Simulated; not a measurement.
# Infrared and Raman lines of ZnO

Zincite (ZnO), hexagonal, space group P6₃mc (No. 186), with a = 3.187 Å and c = 5.152 Å. The modes were computed with LDA by linear response, at the computed lattice constants. Each line is drawn with a width of 8 cm⁻¹, chosen for the plot; the lines are those of transverse modes, and the longitudinal ones of polar modes lie higher.

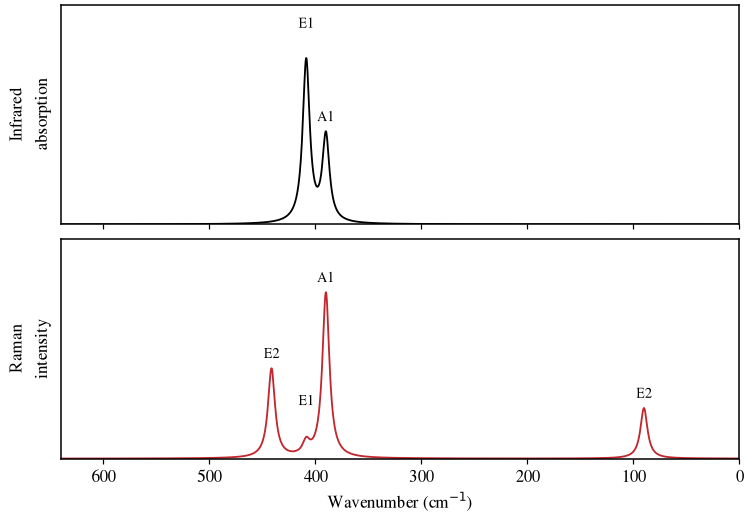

Of the 12 modes at the zone centre three are acoustic. The other 9 lie at six frequencies. In the infrared spectrum the E1 mode at 408.5 cm⁻¹ is the strongest. In the Raman spectrum the A1 mode at 389.9 cm⁻¹ is the strongest. The crystal lacks a centre of inversion, which lets modes appear in both spectra: 390 and 408 cm⁻¹. The modes at 261 and 553 cm⁻¹ have next to no strength in either spectrum.

Run time: 3.5 min on 8 threads of Arm Neoverse V1, shared host (DFPT phonons and Raman tensors, LDA, ZnO, 4 atoms, k-mesh 9×9×6, cutoff 420 eV).
